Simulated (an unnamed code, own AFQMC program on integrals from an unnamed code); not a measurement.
# CH₂Al (doublet): quantum Monte Carlo beside coupled cluster at scale of all distances = 2.015, cc-pVDZ, part 2 of 2

unnamed code, Gaussian basis, and an in-house AFQMC program on its integrals; all values are calculated; cc-pVDZ, frozen cores. Earlier steps stand in the parts before.

## Step 9: CCSDT(Q) on UHF

in.yaml

```yaml
crystal:
  periodic: [false, false, false]
  atoms:
    - {symbol: Al, position_ang: [0.000000, 0.000000, 1.420492]}
    - {symbol: C, position_ang: [0.000000, 0.000000, -2.550495]}
    - {symbol: H, position_ang: [0.000000, -1.805698, -3.816616]}
    - {symbol: H, position_ang: [0.000000, 1.805698, -3.816616]}
basis:
  gaussian: {orbitals: cc-pVDZ}
magnetization: {spin_polarized: true, initial_magnetization: 1}
correlation: {method: ccsdt_q, electrons: outside_noble_gas}
```

Command:

```bash
$ dft run in.yaml --threads 1 --pin off --events-out ev --progress --plain --max-ram 1382MiB
```

The log of the run, shortened:

```text
Functional definition: HF
  name "HF"
  cite "Fock, Z. Phys. 61, 126 (1930) doi:10.1007/BF01340294"
  parent pbe
[...]
743 factors; integrals over basis functions are off by at most 1.3e-7 eV
[...]
mean field -7634.55343269 eV, -280.5646637650 hartree, gradient 2.2e-6 eV, S^2 2.600216; 71 other end points of the search recorded, 0 dependent functions left out
determinant -7634.55343269 eV, -280.5646637650 hartree, with singles and doubles -7638.27400624 eV, -280.7013923213 hartree
determinant -7634.53424820 eV, -280.5639587483 hartree, with singles and doubles -7638.29163768 eV, -280.7020402648 hartree
determinant -7634.52626073 eV, -280.5636652141 hartree, with singles and doubles -7638.29019420 eV, -280.7019872176 hartree
determinant -7634.52084924 eV, -280.5634663454 hartree, with singles and doubles -7638.11861137 eV, -280.6956816652 hartree
[...]
determinant -7632.59916092 eV, -280.4928456023 hartree, with singles and doubles -7638.04989864 eV, -280.6931565190 hartree
determinant -7631.45698984 eV, -280.4508715892 hartree, with singles and doubles -7637.94657479 eV, -280.6893594374 hartree
6 core orbitals not correlated: weight in the atoms' cores, before any rotation towards them, 1.000 or more for the frozen orbitals, at most 0.000 for the correlated occupied ones
reference -7634.53424820 eV, -280.5639587483 hartree; 5, 4 occupied and 31, 32 virtual orbitals, 743 factors
second order -2.45601280 eV of doubles, -0.00000000 eV of singles
cycle   1  -3.15400701 eV  change   -7.0e-1 eV  update   8.8e-2
[...]
cycle   7  -4.30857926 eV  change    4.0e-7 eV  update   1.2e-7
perturbative correction -0.05520506 eV, -0.0020287485 hartree
WARN: the results are in doubt because among natural orbitals full CI differs from the method by -0.095 eV
Total energy: -7638.89803252 eV, -280.7243248641 hartree
In doubt: among natural orbitals full CI differs from the method by -0.095 eV
```

It took 1.7 min on 1 thread of Intel Xeon Platinum 8259CL at 2.50GHz (Skylake/Cascade Lake), shared host; peak memory 0.29 GiB.

From the report: ⟨S²⟩ of the determinant 2.504 (pure doublet: 0.75); correlation -4.3638 eV; T1 0.127; largest double amplitude 0.29. The determinant is far from a pure spin state, so its energy mixes those of several spin states (harmless only where they are near-degenerate, as at dissociation). The program marks this result as in doubt; its last lines say why.

## Step 10: Phaseless AFQMC, CISD trial on UHF

It reads the integrals that the CCSD(T) run on this determinant wrote.

Command:

```bash
$ afqmc ham --method phaseless --trial cisd --walkers 60 --populations 1 --least-time 40 --time-step 0.005 --steps-per-block 50 --equilibration-blocks 40 --max-blocks 300 --target-error 0.00072 --factor-cut 1e-05 --start spin_pure --seed 2118 --release-times 0.24,0.51,0.99,1.62,2.4 --release-step 0.03 --release-every 4 --taylor-order 6
```

The log of the run:

```text
orbitals 36  electrons 5 4  factors 216 of 399
reference energy -280.56395646 Eh
CCSD correlation -0.14331918 Eh in 27 cycles, weight of the determinant in the CISD state 0.7099
energy of the start -280.656427 Eh
 block  time / (1/Eh)  mean weight  energy / Eh
     1     0.250  0.9999  -280.674482
     2     0.500  0.9991  -280.688041
     3     0.750  1.0001  -280.696912
     4     1.000  1.0007  -280.702784
     5     1.250  1.0007  -280.708436
     6     1.500  1.0019  -280.712138
     7     1.750  0.9995  -280.711763
     8     2.000  1.0006  -280.722730
     9     2.250  0.9996  -280.722018
    10     2.500  0.9990  -280.716220
    15     3.750  1.0001  -280.721939
    22     5.500  1.0017  -280.723915
    29     7.250  0.9996  -280.719530
    36     9.000  1.0009  -280.712600
    43    10.750  0.9992  -280.717432
    50    12.500  1.0004  -280.730303
    57    14.250  1.0018  -280.711450
    64    16.000  1.0001  -280.732339
    71    17.750  1.0010  -280.715891
    78    19.500  1.0020  -280.722109
    85    21.250  1.0002  -280.713402
    92    23.000  1.0014  -280.713775
    99    24.750  1.0003  -280.722306
   106    26.500  1.0001  -280.717821
   113    28.250  0.9997  -280.717617
   120    30.000  0.9985  -280.728865
   127    31.750  0.9992  -280.714284
   134    33.500  0.9986  -280.726618
   141    35.250  0.9990  -280.722550
   148    37.000  0.9983  -280.711033
   155    38.750  1.0008  -280.715227
   162    40.500  0.9993  -280.717817
   169    42.250  1.0017  -280.721031
   176    44.000  0.9999  -280.716783
   183    45.750  1.0019  -280.712828
   190    47.500  0.9989  -280.714563
   197    49.250  0.9980  -280.712193
   204    51.000  1.0003  -280.716486
   211    52.750  0.9998  -280.713988
   218    54.500  0.9999  -280.717908
   225    56.250  0.9990  -280.719054
   232    58.000  1.0017  -280.711052
   239    59.750  1.0000  -280.725369
   246    61.500  0.9991  -280.720165
   253    63.250  1.0000  -280.716944
   260    65.000  1.0010  -280.734973
   267    66.750  1.0002  -280.716025
   274    68.500  1.0004  -280.730782
   281    70.250  1.0002  -280.716653
   288    72.000  0.9989  -280.730418
   295    73.750  1.0000  -280.724286
   302    75.500  1.0030  -280.730859
   309    77.250  1.0027  -280.724169
blocks merged  error / Eh  count
     1  0.000545  270
     2  0.000638  135
     4  0.000692  67
     8  0.000655  33
    16  0.000649  16
    32  0.000798  8
released: time / (1/Eh)  energy / Eh  error  mean overlap
  0.24  -280.720183  0.001853  1.0046
  0.51  -280.721229  0.001640  1.0127
  0.99  -280.725019  0.001704  1.0015
  1.62  -280.725036  0.002066  1.0042
  2.40  -280.723216  0.002506  1.0518
energy -280.718910 +/- 0.000655 Eh
```

Hardware: 1 thread of Intel Xeon Platinum 8259CL at 2.50GHz (Skylake/Cascade Lake), shared host.

Energy -7638.7507 ± 0.0178 eV. Caveats: constraint bias not in the error; large difference.

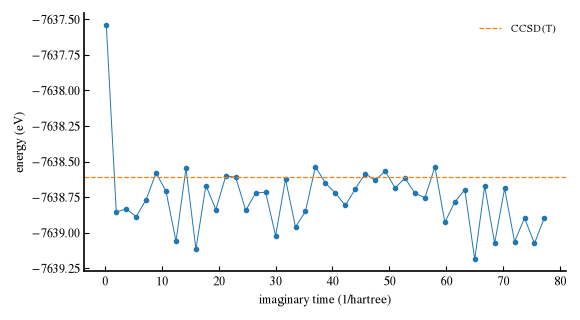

Block energies along the walk.

## Step 11: Phaseless AFQMC, single-determinant trial on UHF

It reads the integrals that the CCSD(T) run on this determinant wrote.

Command:

```bash
$ afqmc ham --method phaseless --trial hf --walkers 120 --populations 1 --least-time 40 --time-step 0.005 --steps-per-block 20 --equilibration-blocks 160 --max-blocks 600 --target-error 0.00216 --factor-cut 1e-05 --start spin_pure --seed 2701 --taylor-order 6
```

The log of the run:

```text
orbitals 36  electrons 5 4  factors 216 of 399
reference energy -280.56395646 Eh
CCSD correlation -0.14331918 Eh in 27 cycles, weight of the determinant in the CISD state 0.7099
energy of the start -280.584174 Eh
 block  time / (1/Eh)  mean weight  energy / Eh
     1     0.100  1.0009  -280.605265
     2     0.200  1.0004  -280.619927
     3     0.300  1.0010  -280.634265
     4     0.400  1.0000  -280.647627
     5     0.500  0.9999  -280.659462
     6     0.600  1.0016  -280.666093
     7     0.700  1.0011  -280.677370
     8     0.800  1.0003  -280.683818
     9     0.900  0.9981  -280.690370
    10     1.000  1.0009  -280.698561
    15     1.500  1.0002  -280.718298
    29     2.900  1.0003  -280.706584
    43     4.300  1.0011  -280.711642
    57     5.700  1.0000  -280.745638
    71     7.100  0.9997  -280.731144
    85     8.500  0.9996  -280.734604
    99     9.900  0.9992  -280.736009
   113    11.300  1.0006  -280.721065
   127    12.700  1.0002  -280.714183
   141    14.100  0.9979  -280.742923
   155    15.500  0.9987  -280.729435
   169    16.900  0.9987  -280.710305
   183    18.300  1.0001  -280.719016
   197    19.700  1.0007  -280.724575
   211    21.100  1.0018  -280.730179
   225    22.500  0.9982  -280.721855
   239    23.900  1.0004  -280.706037
   253    25.300  1.0004  -280.752732
   267    26.700  1.0015  -280.717154
   281    28.100  1.0006  -280.719556
   295    29.500  1.0008  -280.708087
   309    30.900  0.9994  -280.730314
   323    32.300  1.0014  -280.721738
   337    33.700  1.0015  -280.734789
   351    35.100  1.0019  -280.728871
   365    36.500  1.0006  -280.725462
   379    37.900  1.0016  -280.727661
   393    39.300  1.0019  -280.745258
   407    40.700  1.0023  -280.736154
   421    42.100  0.9992  -280.716204
   435    43.500  0.9996  -280.713393
   449    44.900  0.9954  -280.712942
   463    46.300  1.0014  -280.713482
   477    47.700  1.0018  -280.711462
   491    49.100  1.0010  -280.716757
   505    50.500  0.9946  -280.724484
   519    51.900  1.0001  -280.718061
   533    53.300  1.0024  -280.728234
   547    54.700  1.0000  -280.737988
blocks merged  error / Eh  count
     1  0.000764  400
     2  0.000997  200
     4  0.001276  100
     8  0.001620  50
    16  0.001785  25
    32  0.001748  12
energy -280.724639 +/- 0.001785 Eh
```

Energy -7638.9066 ± 0.0486 eV. Caveats: constraint bias not in the error; large difference.

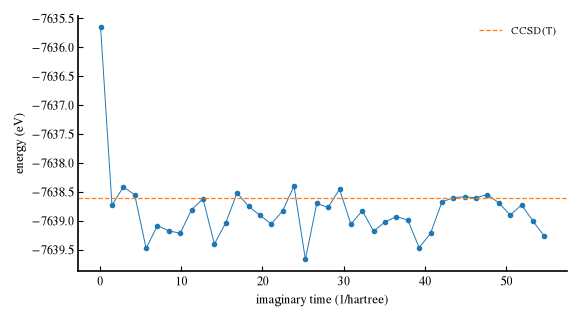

Block energies along the walk.

## Step 12: All levels side by side

On the UHF determinant, counted from CCSDT(Q) (a yardstick, not exact):

```
                                                             level  energy (eV)  from CCSDT(Q) (meV)  statistical error (meV)
                                                                HF   -7634.5342              +4363.8                                  
                                                               MP2   -7636.9902              +1907.9                                  
                                                              CCSD   -7638.4341               +463.9                                  
                                                           CCSD(T)   -7638.6094               +288.7                                  
                                                          CCSDT(Q)   -7638.8980                  0.0                                  
               Phaseless AFQMC, CISD trial, step 0.005, 60 walkers   -7638.7507               +147.3                     17.8
Phaseless AFQMC, single-determinant trial, step 0.005, 120 walkers   -7638.9066                 -8.5                     48.6
```

The functionals' totals stand on their own zeros and serve differences with other points: PBE -7648.827 eV; r2SCAN -7652.389 eV; PBE0 -7649.087 eV; B3LYP -7654.607 eV; wB97M-V -7652.293 eV; B2PLYP -7649.076 eV.

## Step 13: Results

The summary covers parts 1 to 2.

```
                                                      quantity              value
                                  CCSD(T) on UHF from CCSDT(Q)         +288.7 meV
              Phaseless AFQMC, CISD trial on UHF from CCSDT(Q)  +147.3 ± 17.8 meV
Phaseless AFQMC, single-determinant trial on UHF from CCSDT(Q)    -8.5 ± 48.6 meV
```

On UHF the phaseless walk with the CISD trial lies +147.3 meV from CCSDT(Q), 8 times its error bar. Error bars are statistical and leave out the constraint, the time step and what remains of the start.
